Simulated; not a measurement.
# Magnetic state of K2CoF4 from several starts, part 2 of 2

Wanted: the moments of K2CoF4 and the energy of each order that was tried.

Plane-wave spin-polarised DFT; first run at PBEsol with U = 2.8 eV on Co d; each input names its own settings.

So far, largest site moment (μB): step 2 (run 1 (ferro +)) 2.60; step 3 (start 2: antiferro q=(0,0,1/2) +−) 2.57.

## Step 4: Start 3: antiferro q=(0,1/2,0) +−

Level of this step: PBEsol with U = 2.8 eV on Co d; plane-wave spin-polarised DFT, collinear, default PAW files, self-consistent single point.

A self-consistent run from these starting moments shows which magnetic state they lead to.

To compare like with like, the orbital state of the lowest run so far is carried over.

The cell is doubled to 14 atoms to hold this order.

This run holds the same structure in another cell (b 7.224 → 14.448 Å, c 14.448 → 7.224 Å).

Input file input.yaml:

```yaml
crystal:
  lattice:
    - [-2.062613, 2.062613, 6.609029]
    - [4.125226, -4.125226, 13.218058]
    - [2.062613, 2.062613, -6.609029]
  atoms:
    - { symbol: K, position: [0.355244, 0.177622, 0.0] }
    - { symbol: K, position: [0.355244, 0.677622, 0.0] }
    - { symbol: K, position: [0.644756, 0.322378, 0.0] }
    - { symbol: K, position: [0.644756, 0.822378, 0.0] }
    - { symbol: Co, position: [0.0, 0.0, 0.0], spin: 3.0 }
    - { symbol: Co, position: [0.0, 0.5, 0.0], spin: -3.0 }
    - { symbol: F, position: [0.0, 0.25, 0.5] }
    - { symbol: F, position: [0.0, 0.75, 0.5] }
    - { symbol: F, position: [0.5, 0.0, 0.5] }
    - { symbol: F, position: [0.5, 0.5, 0.5] }
    - { symbol: F, position: [0.845836, 0.422918, 0.0] }
    - { symbol: F, position: [0.845836, 0.922918, 0.0] }
    - { symbol: F, position: [0.154164, 0.077082, 0.0] }
    - { symbol: F, position: [0.154164, 0.577082, 0.0] }
magnetization:
  spin_polarized: true
kpoints:
  mp_grid: { grid: [10, 5, 10] }
hamiltonian:
  xc: pbesol
  hubbard:
    occupation_matrices:
      a2_more:
        matrix:
          - [0.9955, 0.0, 0.0, 0.0, 0.0]
          - [0.0, 0.998, 0.0, 0.0, 0.0]
          - [0.0, 0.0, 0.998, 0.0, 0.0]
          - [0.0, 0.0, 0.0, 0.9935, 0.0]
          - [0.0, 0.0, 0.0, 0.0, 0.998]
      a2_less:
        matrix:
          - [0.1723, -0.0526, 0.0526, 0.0, 0.1705]
          - [-0.0526, 0.5851, 0.3909, -0.0942, -0.2377]
          - [0.0526, 0.3909, 0.5851, -0.0942, 0.2377]
          - [0.0, -0.0942, -0.0942, 0.1348, 0.0]
          - [0.1705, -0.2377, 0.2377, 0.0, 0.8059]
    sites:
      - { site: 4, l: d, u_eff: 2.8, starting_ns: [{ spin: up, occupation_matrix: a2_more }, { spin: down, occupation_matrix: a2_less }] }
      - { site: 5, l: d, u_eff: 2.8, starting_ns: [{ spin: up, occupation_matrix: a2_less }, { spin: down, occupation_matrix: a2_more }] }
    projectors: ortho-atomic
scf:
  occupations: { method: fermi_dirac, width: 0.02 }
  lower_state_search: "off"
checkpoint:
  write: ground.run
  compress: false
  write_wavefunctions: false
  write_every: 100000
```

Command:

```console
$ dft run input.yaml --threads 4 --pin off --max-ram 8192MiB --backend cpu --events-out ev --progress --plain --runs-dir out
```

Numbers of over 12 decimals in the logs are rounded to 6 here.

The program printed:

```text
[...]
Crystal: 14 atoms, lattice volume = 224.938 Å³
Basis set: ecut = 420 eV, 4389 PW (Γ), FFT grids on a1+a3, a2+2a3, a3
Bands: 80, of which v1, the nominal top of the filled ones, is band 63 counted from 1 (62 counted from 0)
Symmetry: 2 space group operations
k-points: 252 of 500
[...]
Starting moments: Σ|m| = 6 μB on 2 of 14 sites
[...]
Free energy (F): -22662.768517 eV
[...]
Internal energy: -22662.768517 eV  (E = F + TS)
E sigma→0 (E₀):  -22662.768517 eV
Fermi energy:    5.620107 eV
[...]
--- Specified on-site occupations, and those of the state reported ---
  electrons in the specified blocks: 14.5324 specified, 14.5237 found
[...]
Occupation matrices written to <dir>
[key lines of the parts left out:]
SCF converged after 21 iterations
Magnetization: 0.0000 μB (63.0000 up, 63.0000 down)
```

The job ended after 4.6 min (4 threads of Arm Neoverse N1, shared host; peak memory 5.5 GiB; 18 min of CPU time).

Site moment by atom:

| atom | site moment (μB) |
| --- | --- |
| K1 | 0.00 |
| K2 | 0.00 |
| K3 | 0.00 |
| K4 | 0.00 |
| Co5 | 2.58 |
| Co6 | -2.58 |
| F7 | 0.00 |
| F8 | 0.00 |
| F9 | 0.06 |
| F10 | -0.06 |
| F11 | -0.04 |
| F12 | 0.04 |
| F13 | 0.04 |
| F14 | -0.04 |

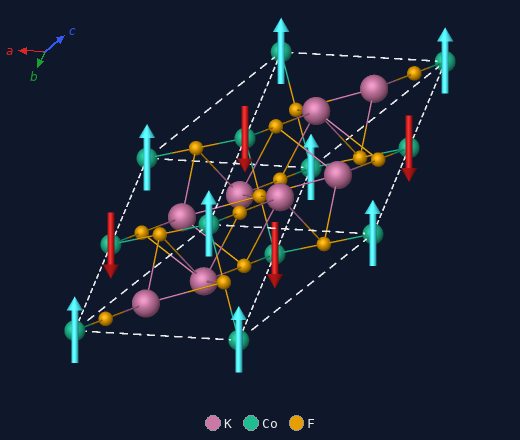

Site moment as arrows, the longest 2.58 μB. Up and down stand for the sign. Arrows give size and sign along the axis of quantisation, drawn up and down the page. The two directions have two colours. Some periodic images of atoms are drawn too.

The run ends antiferromagnetic, with moments up to 2.58 μB, 3.65 meV an atom below the first run in free energy.

## Step 5: Start 4: ferro +

The same order again, its shells started from the orbital state of the lowest run.

Input file input.yaml:

```yaml
crystal:
  lattice:
    - [-2.062613, 2.062613, 6.609029]
    - [2.062613, -2.062613, 6.609029]
    - [2.062613, 2.062613, -6.609029]
  atoms:
    - { symbol: K, position: [0.355244, 0.355244, 0.0] }
    - { symbol: K, position: [0.644756, 0.644756, 0.0] }
    - { symbol: Co, position: [0.0, 0.0, 0.0], spin: 3.0 }
    - { symbol: F, position: [0.0, 0.5, 0.5] }
    - { symbol: F, position: [0.5, 0.0, 0.5] }
    - { symbol: F, position: [0.845836, 0.845836, 0.0] }
    - { symbol: F, position: [0.154164, 0.154164, 0.0] }
magnetization:
  spin_polarized: true
kpoints:
  mp_grid: { grid: [10, 10, 10] }
hamiltonian:
  xc: pbesol
  hubbard:
    occupation_matrices:
      a2_more:
        matrix:
          - [0.9955, 0.0, 0.0, 0.0, 0.0]
          - [0.0, 0.998, 0.0, 0.0, 0.0]
          - [0.0, 0.0, 0.998, 0.0, 0.0]
          - [0.0, 0.0, 0.0, 0.9935, 0.0]
          - [0.0, 0.0, 0.0, 0.0, 0.998]
      a2_less:
        matrix:
          - [0.1723, -0.0526, 0.0526, 0.0, 0.1705]
          - [-0.0526, 0.5851, 0.3909, -0.0942, -0.2377]
          - [0.0526, 0.3909, 0.5851, -0.0942, 0.2377]
          - [0.0, -0.0942, -0.0942, 0.1348, 0.0]
          - [0.1705, -0.2377, 0.2377, 0.0, 0.8059]
    sites:
      - { site: 2, l: d, u_eff: 2.8, starting_ns: [{ spin: up, occupation_matrix: a2_more }, { spin: down, occupation_matrix: a2_less }] }
    projectors: ortho-atomic
scf:
  occupations: { method: fermi_dirac, width: 0.02 }
  lower_state_search: "off"
checkpoint:
  write: ground.run
  compress: false
  write_wavefunctions: false
  write_every: 100000
```

The program printed:

```text
[...]
Crystal: 7 atoms, lattice volume = 112.469 Å³
Basis set: ecut = 420 eV, 2187 PW (Γ), FFT grids on a1+a3, a2+a3, a3
Bands: 40, of which v1, the nominal top of the filled ones, is band 32 counted from 1 (31 counted from 0)
Symmetry: 4 space group operations
k-points: 282 of 1000
[...]
Starting moments: Σ|m| = 3 μB on 1 of 7 sites
[...]
Free energy (F): -11331.358712 eV
[...]
Internal energy: -11331.358712 eV  (E = F + TS)
E sigma→0 (E₀):  -11331.358712 eV
Fermi energy:    5.606171 eV
[...]
--- Specified on-site occupations, and those of the state reported ---
  electrons in the specified blocks: 7.2662 specified, 7.2542 found
[...]
Occupation matrices written to <dir>
[key lines of the parts left out:]
SCF converged after 20 iterations
Magnetization: 3.0000 μB (33.0000 up, 30.0000 down)
```

Elapsed: 2.3 min, on 4 threads; peak memory 2 GiB; 8.8 min of CPU time.

The run ends ferromagnetic, with moments up to 2.60 μB.

It ends on the same state as the earlier run of this order.

## Step 6: The states side by side

Lowest of the starts tried; no proof of the ground state. Ranking, by row:

| typed order | final state | order kept | energy over the lowest (meV an atom) | energy (meV a magnetic atom) | largest moment (μB) | net moment (μB a cell) | atoms |
| --- | --- | --- | --- | --- | --- | --- | --- |
| antiferro q=(0,0,1/2) +- | antiferromagnetic | yes | 0 | 0 | 2.568 | 0 | 14 |
| antiferro q=(0,1/2,0) +- | antiferromagnetic | yes | 3.445 | 24.12 | 2.582 | 0 | 14 |
| ferro + | ferromagnetic | yes | 7.095 | 49.66 | 2.597 | 3 | 7 |

## Step 7: Summary of results

```json
{
 "lowest state found": "antiferromagnetic (typed antiferro q=(0,0,1/2) +−)",
 "largest site moment in that state": "2.57 μB",
 "net moment a cell in that state": "0 μB",
 "next state": "antiferromagnetic, 24.1 meV a magnetic atom higher"
}
```

What this shows: Of the runs that finished, the antiferromagnetic state from the start «antiferro q=(0,0,1/2) +−» lies lowest, with moments up to 2.57 μB, 24 meV a magnetic atom below the next, another antiferromagnetic state. The moments on Co change by no more than 2 % between the orders, so they keep their size.

To bear in mind: Only 3 distinct end states were reached, which is no proof of the ground state: further patterns and wavevectors are not in the ranking. The cell is a computed entry of a database, at its computed volume; whether it is the phase that this substance takes at low temperature was not checked, so the results belong to this structure alone. The program's own search for lower states was off in the run that this rests on.

[Logs and program files are shortened in this print: banners, set-up blocks, solver, clock and traceback lines can be left out without a mark of their own.]

[Logs are printed without paths, hosts, clocks, repeated set-up lines and the standing remarks that a program may print on its own settings, such as how far it seeks lower states.]

[Hosts, paths, dates, database ids (printed as entryN), source tags and the programs' standing remarks are cut or masked in the printed files.]

[Where a cell is said to come from a database of computed structures, the database is the Materials Project.]
